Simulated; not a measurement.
# Run report: GdCd$_{3}$, single-point calculation

GdCd$_{3}$ (Cmcm, 8 atoms in the cell), computed with DFT, PBEsol, plane waves, PAW, spin-polarised.

The structure derives from an entry of the Crystallography Open Database. Figures and captions count atoms from 1; the log counts them from 0 in places.

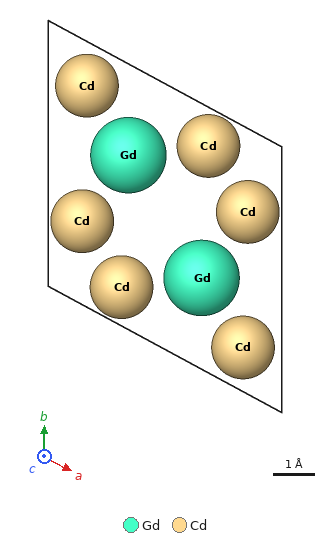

Figure 1. The structure (spheres-only view of the cell of the calculation, along the c axis).

Key numbers:

```csv
quantity,value
outcome,converged
space group (tolerance 0.01 Å),Cmcm (63)
electrons treated,156
free energy,−67562.7724 eV
Fermi energy,14.573 eV
gap on the k-point mesh,none (metallic)
net moment of the cell,14.67 μB
integrated absolute moment,14.69 μB
pressure,0.01 GPa
largest force (length of the vector),0.001 eV/Å
hardware,"8 threads of Arm Neoverse V2, 24 GiB of memory available, shared host"
wall time,70 s (CPU time 9.2 min)
peak memory,5.3 GiB
```

Notes:

Settings chosen away from the usual ones: scf.mixing.algorithm set to broyden; scf.mixing.beta set to 0.5; scf.algorithm set to direct_min; accuracy set to high; basis.ecutwfc removed. Warnings of the run: the state was not tested for a lower one.

The input:
```yaml
crystal:
  lattice:
    - [3.3392022545, -5.6021759003, 0.0]
    - [3.3392022545, 5.6021759003, 0.0]
    - [0.0, 0.0, 4.8874292305]
  atoms:
    - { symbol: Gd, position: [0.6565274652, 0.3434725348, 0.25], spin: 7.71 }
    - { symbol: Gd, position: [0.3434725348, 0.6565274652, 0.75], spin: 7.71 }
    - { symbol: Cd, position: [0.1458387164, 0.3140514699, 0.25] }
    - { symbol: Cd, position: [0.8541612836, 0.6859485301, 0.75] }
    - { symbol: Cd, position: [0.3140514699, 0.1458387164, 0.75] }
    - { symbol: Cd, position: [0.6859485301, 0.8541612836, 0.25] }
    - { symbol: Cd, position: [0.166132868, 0.833867132, 0.25] }
    - { symbol: Cd, position: [0.833867132, 0.166132868, 0.75] }
kpoints:
  mp_grid: { grid: [6, 6, 6] }
hamiltonian:
  xc: pbesol
scf:
  occupations: { method: gaussian, width: 0.05 }
  lower_state_search: "off"
  mixing: { algorithm: broyden, beta: 0.5 }
  algorithm: direct_min
output:
  forces: true
  eigenvalues: true
  stress: true
magnetization:
  spin_polarized: true
accuracy: high
```

Launched with:
```bash
dft run input.yaml --threads 8 --pin off --max-ram 14336MiB --backend cpu --events-out ev --progress --plain --runs-dir out
```

Log:
```
Engine: dft, aarch64-unknown-linux-gnu
Pseudopotentials: kind: paw
Pseudopotential: Gd, paw, valence charge 18, recommended cutoff 420 eV (normal), Gd.paw
Pseudopotential: Cd, paw, valence charge 20, recommended cutoff 420 eV (normal), Cd.paw
Functional definition: PBEsol
  exchange = pbesol_x
  correlation = pbesol_c
Crystal: 8 atoms, lattice volume = 182.856 Å³
Basis set: ecut = 420 eV, 3565 PW (Γ), exchange–correlation on 100×100×80 points (8 copies of the dense FFT grid, shifted against one another)
Bands: 103, of which v1, the nominal top of the filled ones, is band 78 counted from 1 (77 counted from 0)
Symmetry: 8 space group operations
Space group: Cmcm (ITA 63), of the structure as read, at distance tolerance 5.7e-5 Å
Magnetic group: BNS 63.457 (UNI 555), of the structure as read, at distance tolerance 5.7e-5 Å
k-points: 52 of 216
Non-local potential: Gd, projectors of the file, l = 0: 3, l = 1: 2, l = 2: 2, l = 3: 3
Non-local potential: Cd, projectors of the file, l = 0: 3, l = 1: 2, l = 2: 2, l = 3: 1
PAW form: soft (Blöchl's): semilocal exchange-correlation on the pseudo side does not see the compensation charge
PAW frozen core: Gd, regenerated for the run's functional, and the local potential with it (the file was generated under x = pbe(κ = 0.804, μ = 0.2195149727645171), c = pbe(β = 0.06672455060314922))
PAW frozen core: Cd, regenerated for the run's functional, and the local potential with it (the file was generated under x = pbe(κ = 0.804, μ = 0.2195149727645171), c = pbe(β = 0.06672455060314922))
PAW one-centre angular grid: Gd, 590 points (default); XC on 64 Gauss nodes
PAW one-centre angular grid: Cd, 590 points (default); XC on 64 Gauss nodes
Initial density: superposition of atomic densities (chi_scale 0.1, normalization cell)
Starting moments: Σ|m| = 15.42 μB on 2 of 8 sites
Initial wavefunctions: pseudopotential atomic-orbital guess
Functional: x = pbesol(κ = 0.804, μ = 0.12345679012345678), c = pbesol(β = 0.046)
iter 1 solved again at ethr=4.10e-3 eV; its pass at ethr=1.00e-1 eV (dr2=6.40e0 eV) is discarded
SCF iter   1: F=—  HF=-67559.281993 eV  |F-HF|=—  |Δ(HF+E_count)|=         —  Δρ=1.53e-1 (↑1.31e-1 ↓1.53e-1)  dr2=6.37e0  dr2_m=3.30e1  M=15.595 μB ∫|m|=15.635 μB  β_m=1.00  ethr=4.10e-3  ⟨swp⟩=3.1  Hψ=50351  notcnv=0
preconditioner: auto → Kerker (q_TF=auto, 2.657 Å⁻¹)  [metal: Δε(μ)=0.004 eV  Ē_g=10.810 eV  σ=0.050 eV  W_gap=0.04  n_scr=58 (ndim 8)  ℏωp=28.0 eV  f_vac=0.000  D(μ)=6.42/eV (n_scr^D=44)]
spin=Collinear: Kerker preconditioning applied to the charge; magnetization (m = ρ↑ − ρ↓) channel mixes plain (no charge-response kernel on spin).
SCF iter   2: F=—  HF=-67558.540743 eV  |F-HF|=—  |Δ(HF+E_count)|=   7.41e-1  Δρ=2.95e-2 (↑1.29e-2 ↓2.95e-2)  dr2=5.19e0  dr2_m=2.44e-1  M=14.002 μB ∫|m|=14.031 μB  β_m=0.50  ethr=4.09e-3  ⟨swp⟩=3.6  Hψ=24677  notcnv=0  defer=12  κ⁻¹=1.0e0(r=1)
SCF iter   3: F=—  HF=-67562.334234 eV  |F-HF|=—  |Δ(HF+E_count)|=    3.79e0  Δρ=3.78e-2 (↑7.80e-3 ↓3.78e-2)  dr2=2.48e0  dr2_m=6.72e-1  M=14.962 μB ∫|m|=14.992 μB  β_m=1.00  ethr=3.33e-3  ⟨swp⟩=3.7  Hψ=25058  notcnv=0  defer=5  κ⁻¹=1.3e-1(r=2)
SCF iter   4: F=—  HF=-67562.546324 eV  |F-HF|=—  |Δ(HF+E_count)|=   2.12e-1  Δρ=1.49e-2 (↑1.21e-2 ↓1.49e-2)  dr2=1.29e0  dr2_m=4.11e-3  M=14.837 μB ∫|m|=14.871 μB  β_m=1.00  ethr=1.59e-3  ⟨swp⟩=3.0  Hψ=22380  notcnv=0  defer=12  κ⁻¹=4.0e-3(r=3)
SCF iter   5: F=—  HF=-67562.654670 eV  |F-HF|=—  |Δ(HF+E_count)|=   1.08e-1  Δρ=5.12e-3 (↑4.53e-3 ↓5.12e-3)  dr2=2.27e-1  dr2_m=5.55e-4  M=14.757 μB ∫|m|=14.786 μB  β_m=0.50  ethr=8.28e-4  ⟨swp⟩=4.2  Hψ=26318  notcnv=0  defer=14  κ⁻¹=5.5e-5(r=4)
SCF iter   6: F=—  HF=-67562.776967 eV  |F-HF|=—  |Δ(HF+E_count)|=   1.22e-1  Δρ=4.74e-3 (↑4.47e-3 ↓4.74e-3)  dr2=2.08e-1  dr2_m=1.35e-4  M=14.751 μB ∫|m|=14.780 μB  β_m=0.50  ethr=1.45e-4  ⟨swp⟩=2.4  Hψ=20673  notcnv=0  defer=8  κ⁻¹=3.7e-5(r=5)
iter 7 solved again at ethr=8.78e-6 eV; its pass at ethr=1.33e-4 eV (dr2=1.37e-2 eV) is discarded
SCF iter   7: F=—  HF=-67562.764870 eV  |F-HF|=—  |Δ(HF+E_count)|=   1.21e-2  Δρ=2.24e-3 (↑2.24e-3 ↓1.21e-3)  dr2=1.39e-2  dr2_m=1.83e-3  M=14.714 μB ∫|m|=14.736 μB  β_m=0.50  ethr=8.78e-6  ⟨swp⟩=2.7  Hψ=43645  notcnv=0  defer=5  κ⁻¹=2.1e-5(r=6)
SCF iter   8: F=—  HF=-67562.770031 eV  |F-HF|=—  |Δ(HF+E_count)|=   5.16e-3  Δρ=2.52e-3 (↑7.35e-4 ↓2.52e-3)  dr2=9.00e-3  dr2_m=3.33e-3  M=14.662 μB ∫|m|=14.682 μB  β_m=0.50  ethr=8.78e-6  ⟨swp⟩=3.6  Hψ=23779  notcnv=0  defer=2  κ⁻¹=2.9e-6(r=7)
SCF iter   9: F=—  HF=-67562.773202 eV  |F-HF|=—  |Δ(HF+E_count)|=   3.17e-3  Δρ=1.53e-3 (↑8.81e-4 ↓1.53e-3)  dr2=8.42e-3  dr2_m=6.95e-4  M=14.651 μB ∫|m|=14.670 μB  β_m=0.50  ethr=5.77e-6  ⟨swp⟩=2.5  Hψ=19705  notcnv=0  defer=1  κ⁻¹=7.2e-7(r=8)
SCF iter  10: F=—  HF=-67562.772409 eV  |F-HF|=—  |Δ(HF+E_count)|=   7.92e-4  Δρ=6.54e-4 (↑6.54e-4 ↓4.05e-4)  dr2=6.67e-4  dr2_m=3.99e-4  M=14.665 μB ∫|m|=14.685 μB  β_m=1.00  ethr=5.40e-6  ⟨swp⟩=2.5  Hψ=20744  notcnv=0  κ⁻¹=2.1e-7(r=8)
SCF iter  11: F=—  HF=-67562.772397 eV  |F-HF|=—  |Δ(HF+E_count)|=   1.26e-5  Δρ=3.61e-4 (↑1.78e-4 ↓3.61e-4)  dr2=6.42e-5  dr2_m=1.15e-4  M=14.669 μB ∫|m|=14.688 μB  β_m=1.00  ethr=4.28e-7  ⟨swp⟩=3.3  Hψ=20995  notcnv=0  κ⁻¹=1.3e-6(r=8)
SCF iter  12: F=—  HF=-67562.772404 eV  |F-HF|=—  |Δ(HF+E_count)|=   7.56e-6  Δρ=8.11e-5 (↑6.27e-5 ↓8.11e-5)  dr2=4.47e-5  dr2_m=4.21e-7  M=14.668 μB ∫|m|=14.687 μB  β_m=0.50  ethr=4.11e-8  ⟨swp⟩=4.0  Hψ=25864  notcnv=0  κ⁻¹=6.4e-7(r=8)
SCF iter  13: F=—  HF=-67562.772413 eV  |F-HF|=—  |Δ(HF+E_count)|=   8.74e-6  Δρ=2.65e-5 (↑2.65e-5 ↓1.57e-5)  dr2=8.74e-7  dr2_m=5.16e-7  M=14.667 μB ∫|m|=14.686 μB  β_m=2.00  ethr=2.87e-8  ⟨swp⟩=2.9  Hψ=19144  notcnv=0  defer=1
Mixer restart at iter 13: flushing history
spin-set hold released at iteration 13 (site moments contracting): the magnetisation degrees of freedom join the quasi-Newton model from the next iteration; the mixer history was flushed
SCF iter  14: F=—  HF=-67562.772420 eV  |F-HF|=—  |Δ(HF+E_count)|=   6.56e-6  Δρ=1.64e-5 (↑1.64e-5 ↓1.59e-5)  dr2=6.84e-8  dr2_m=4.09e-7  M=14.666 μB ∫|m|=14.685 μB  ethr=5.60e-10  ⟨swp⟩=4.5  Hψ=27967  notcnv=0
Mixer restart at iter 14: flushing history
SCF iter  15: F=—  HF=-67562.772420 eV  |F-HF|=—  |Δ(HF+E_count)|=   6.74e-7  Δρ=2.06e-6 (↑2.06e-6 ↓1.33e-6)  dr2=4.41e-8  dr2_m=1.65e-9  M=14.666 μB ∫|m|=14.686 μB  ethr=4.38e-11  ⟨swp⟩=4.3  Hψ=25265  notcnv=0
iter 16 met the thresholds in force, and the SCF goes on for the forces or the stress (scf.convergence.dr2_threshold)
SCF iter  16: F=-67562.772420 eV  HF=-67562.772420 eV  |F-HF|=2.33e-10  |Δ(HF+E_count)|=   1.95e-8  Δρ=2.14e-7 (↑2.14e-7 ↓1.61e-7)  dr2=2.73e-10  dr2_m=6.07e-12  M=14.666 μB ∫|m|=14.686 μB  ethr=2.83e-11  ⟨swp⟩=2.3  Hψ=18893  notcnv=0
SCF iter  17: F=-67562.772420 eV  HF=-67562.772420 eV  |F-HF|=2.91e-11  |Δ(HF+E_count)|=  1.46e-10  Δρ=5.92e-8 (↑5.92e-8 ↓5.14e-8)  dr2=1.66e-11  dr2_m=1.19e-13  M=14.666 μB ∫|m|=14.686 μB  ethr=3.73e-12 (applied; sched 1.00e-12)  ⟨swp⟩=2.5  Hψ=19011  notcnv=0
SCF 1 converged in 17 iterations: F = -67562.772420 eV  dr2 = 1.66e-11
  Residual-converged pass: ⟨swp⟩=3.4  Hψ=25643  notcnv=0  max |occ|·‖R‖ = 2.6e-7 eV (tolerance 2.6e-7 eV)  dr2=2.43e-11  dr2_m=2.23e-13  dr2_onsite=2.40e-12  max |Δocc| = 2.5e-9
  greatest PAW one-centre occupation: 1.000 electrons in one spin orbital (limit 2), on the Cd atom at site 5 (counted from 0), in its partial waves of l = 0
```

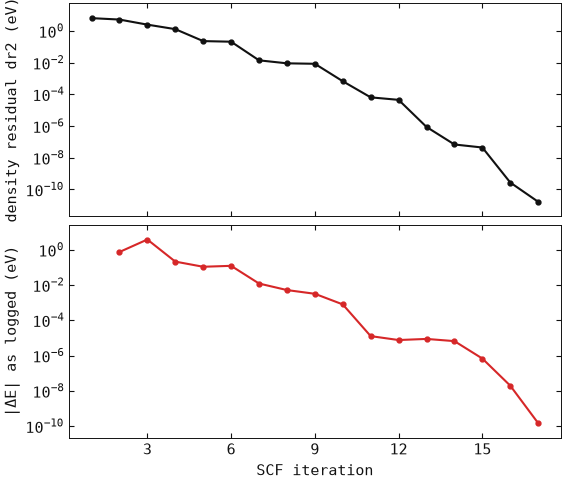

Figure 2. Convergence of the self-consistent field: density residual dr2 and size of the energy change against the SCF iteration. The residual falls at every step.

```
this state was not tested for a lower state beside it, because a direct minimisation reached the state, and no test of it is asked (direct_minimisation; see scf.lower_state_search)
SCF converged after 17 iterations
Magnetization: 14.6663 μB (85.3331 up, 70.6669 down)
Absolute magnetization: 14.6937 μB (∫|ρ↑−ρ↓|, with the PAW one-centre terms)
Spin contamination: 0.0395 ħ² per cell (⟨S²⟩ above its minimum at these occupations)
Per-site moments (μB) at R_I (Å): [(7.05805372745652, 1.2967797954850528), (7.058053727456521, 1.2967797954850528), (0.01259443013438655, 1.2494509848687072), (0.0125944301343855, 1.2494509848687072), (0.012594430134389292, 1.2494509848687072), (0.012594430134389224, 1.2494509848687072), (0.012720805012645012, 1.2494509848687072), (0.012720805012644196, 1.2494509848687072)]
Free energy (F): -67562.772420 eV
Harris-Foulkes:  -67562.772420 eV  (|F-HF|=2.91e-11)
Internal energy: -67562.766524 eV  (E = F + TS)
E sigma→0 (E₀):  -67562.769472 eV
Entropy (-TS):   -0.005896 eV (-0.737 meV/atom)
Fermi energy:    14.573023 eV
--- Per-component energies (eV) ---
  E_band       = -2309.864640
  E_kinetic    = 3838.388215
  E_local      = -21720.118822  (includes V_loc(G=0)·N_el)
  E_nonlocal   = 792.261145
  E_hartree    = 10024.644139
  E_xc         = -1521.637351
  E_vxc        = -1838.602098  (∫ρ·V_xc dr)
  E_paw        = -36765.525550  (= ΣΔE_a)
  E_vpaw       = -3431.080855  (= ΣTr[D̂ρ^β])
  E_aug_tail   = 0.000071  (compensation charges beyond the density's cutoff)
  E_ewald      = -22214.152469
  E_core_change = 3.374100  (= ΣΔE_core)
  E_smearing   = -0.005896  (= −TS)
  E_closure    = 0.000000  (closes the sum)
  Σ components = -67562.772420   (vs F -67562.772420, Δ=0.00e0)
--- Forces (eV/Å), atoms counted from 1 ---
  atom   1  Gd     0.00000000    -0.00088093     0.00000000
  atom   2  Gd     0.00000000     0.00088093     0.00000000
  atom   3  Cd     0.00143879    -0.00000112     0.00000000
  atom   4  Cd    -0.00143879     0.00000112     0.00000000
  atom   5  Cd     0.00143879     0.00000112     0.00000000
  atom   6  Cd    -0.00143879    -0.00000112     0.00000000
  atom   7  Cd     0.00000000     0.00042434     0.00000000
  atom   8  Cd     0.00000000    -0.00042434     0.00000000
  max |Σ_I F_I| component: 0.00e0 eV/Å
--- Stress (GPa, compression-positive) ---
       -0.009954       0.000000       0.000000
        0.000000       0.041611       0.000000
        0.000000       0.000000       0.011327
  P = ⅓ Tr σ = 0.0143 GPa (0.143 kbar)
--- Band table (eV; the first three rows and the last of 104) ---
  k-point 0 ↑: bands = ["-87.9988", "-87.9982", "-87.9954", "-87.9953", "-87.9948", "-87.9943", "-49.1012", "-49.0940", "-49.0885", "-49.0843", "-49.0774", "-49.0750", "-49.0742", "-49.0728", "-49.0677", "-49.0677", "-49.0675", "-49.0631", "-49.0580", "-49.0566", "-49.0557", "-49.0489", "-49.0489", "-49.0424", "-30.5673", "-30.5641", "-8.0631", "-8.0297", "-8.0296", "-8.0244", "-8.0071", "-7.9679", "5.3569", "5.3742", "5.3750", "5.3833", "5.4577", "5.5972", "5.6091", "5.6166", "5.6464", "5.6835", "5.6937", "5.7699", "5.8389", "6.0203", "6.0382", "6.0438", "6.1390", "6.1513", "6.1928", "6.2004", "6.2018", "6.2166", "6.2431", "6.3466", "6.3603", "6.4723", "6.4777", "6.4793", "6.5813", "6.6092", "6.7116", "9.9220", "9.9273", "9.9341", "9.9344", "9.9389", "9.9419", "9.9461", "9.9478", "9.9508", "9.9535", "9.9541", "9.9561", "9.9563", "9.9568", "11.2103", "11.2261", "11.7615", "11.9711", "12.2796", "12.8136", "13.8062", "15.3623", "15.4672", "15.5938", "15.6194", "15.7180", "16.7425", "17.1878", "17.2144", "17.7228", "17.9910", "18.7941", "19.4376", "19.4620", "19.5416", "19.7934", "20.0277", "20.3865", "20.8443", "21.9266"]
  k-point 1 ↑: bands = ["-87.9986", "-87.9981", "-87.9954", "-87.9954", "-87.9949", "-87.9944", "-49.0995", "-49.0937", "-49.0886", "-49.0846", "-49.0789", "-49.0776", "-49.0766", "-49.0706", "-49.0692", "-49.0675", "-49.0665", "-49.0631", "-49.0567", "-49.0555", "-49.0548", "-49.0488", "-49.0487", "-49.0432", "-30.5670", "-30.5643", "-8.0657", "-8.0381", "-8.0275", "-8.0185", "-8.0079", "-7.9708", "5.3143", "5.3881", "5.4103", "5.4207", "5.4861", "5.4945", "5.5348", "5.6718", "5.7246", "5.7375", "5.7427", "5.7462", "5.8093", "5.8972", "6.1233", "6.1305", "6.1326", "6.1370", "6.1578", "6.1587", "6.2281", "6.2312", "6.2468", "6.2571", "6.2916", "6.4751", "6.5593", "6.5731", "6.5912", "6.6360", "6.7959", "9.9270", "9.9299", "9.9314", "9.9393", "9.9415", "9.9433", "9.9470", "9.9482", "9.9508", "9.9513", "9.9521", "9.9539", "9.9559", "9.9572", "11.3474", "11.3577", "11.3726", "12.2759", "12.3422", "12.8429", "13.1997", "14.9218", "15.0009", "15.0537", "15.0839", "16.7403", "16.9805", "17.1487", "17.2604", "17.9735", "18.2885", "18.6371", "19.2466", "19.5112", "19.7816", "19.8238", "20.2758", "20.4340", "20.9611", "21.6542"]
  k-point 2 ↑: bands = ["-87.9983", "-87.9980", "-87.9955", "-87.9952", "-87.9952", "-87.9946", "-49.0953", "-49.0923", "-49.0881", "-49.0860", "-49.0839", "-49.0821", "-49.0765", "-49.0724", "-49.0690", "-49.0676", "-49.0649", "-49.0633", "-49.0537", "-49.0529", "-49.0524", "-49.0491", "-49.0488", "-49.0457", "-30.5663", "-30.5647", "-8.0693", "-8.0537", "-8.0221", "-8.0108", "-8.0067", "-7.9793", "5.3041", "5.4359", "5.4431", "5.4512", "5.4968", "5.5149", "5.5917", "5.6535", "5.6808", "5.6860", "5.7132", "5.7233", "5.8504", "5.8628", "6.0423", "6.0513", "6.0725", "6.0735", "6.1758", "6.2136", "6.2493", "6.2514", "6.2817", "6.3567", "6.3946", "6.3996", "6.5347", "6.5567", "6.6186", "6.6280", "7.4551", "9.8568", "9.9347", "9.9369", "9.9422", "9.9423", "9.9472", "9.9474", "9.9485", "9.9493", "9.9510", "9.9519", "9.9544", "9.9569", "9.9579", "10.0658", "11.7386", "11.7759", "12.4439", "12.8461", "13.0792", "13.5099", "14.0850", "14.1152", "14.2557", "14.2728", "16.9413", "17.1747", "17.2087", "17.3600", "17.8858", "18.1093", "18.5287", "18.6706", "19.3733", "19.7390", "20.0398", "20.2197", "21.0423", "21.6730", "22.5673"]
  k-point 51 ↓: bands = ["-87.9948", "-87.9948", "-87.9913", "-87.9913", "-87.9907", "-87.9907", "-49.0877", "-49.0877", "-49.0843", "-49.0843", "-49.0826", "-49.0826", "-49.0703", "-49.0703", "-49.0691", "-49.0691", "-49.0611", "-49.0611", "-49.0473", "-49.0473", "-49.0456", "-49.0456", "-49.0440", "-49.0440", "-27.4772", "-27.4772", "-5.8299", "-5.8299", "-5.7434", "-5.7434", "-5.7061", "-5.7061", "5.4773", "5.4773", "5.5877", "5.5877", "5.5907", "5.5907", "5.6498", "5.6498", "5.8167", "5.8167", "5.8989", "5.8989", "5.9438", "5.9438", "6.0443", "6.0443", "6.0878", "6.0878", "6.1423", "6.1423", "6.1907", "6.1907", "6.2015", "6.2015", "6.3157", "6.3157", "6.3509", "6.3509", "6.5810", "6.5810", "9.5779", "9.5779", "10.5006", "10.5006", "12.0160", "12.0160", "13.1153", "13.1153", "14.9923", "14.9923", "15.0485", "15.0485", "15.0737", "15.0737", "15.0866", "15.0866", "15.0943", "15.0943", "15.1077", "15.1077", "15.1173", "15.1173", "15.3235", "15.3235", "16.6535", "16.6535", "17.4221", "17.4221", "17.7262", "17.7262", "18.2291", "18.2291", "19.4431", "19.4431", "19.4969", "19.4969", "21.7079", "21.7079", "22.6970", "22.6970", "22.9902"]
```

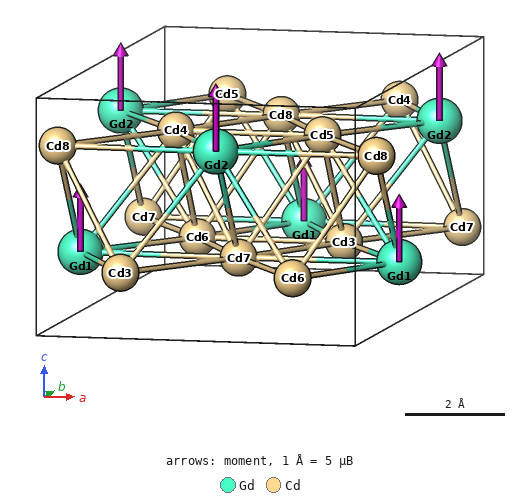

Figure 3. Magnetic moments of the sites as pink arrows (ball-and-stick view of the cell 2 times as large as that of the calculation, set on its symmetry axes, seen slightly off an axis; atoms are numbered from 1 in the order of the input); small moments hardly show. The run is collinear, so the axis drawn is arbitrary. Site moments: Gd1, Gd2 (7.06 μB). They are counted near the atoms and needn't add up to the moment of the cell.

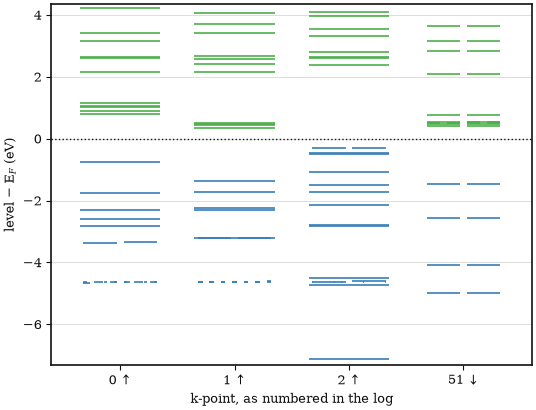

Figure 4. Kohn–Sham levels near the Fermi level (dotted) at the few k-points that the log prints; levels within 0.02 eV of each other stand side by side. The system is metallic on the full mesh.
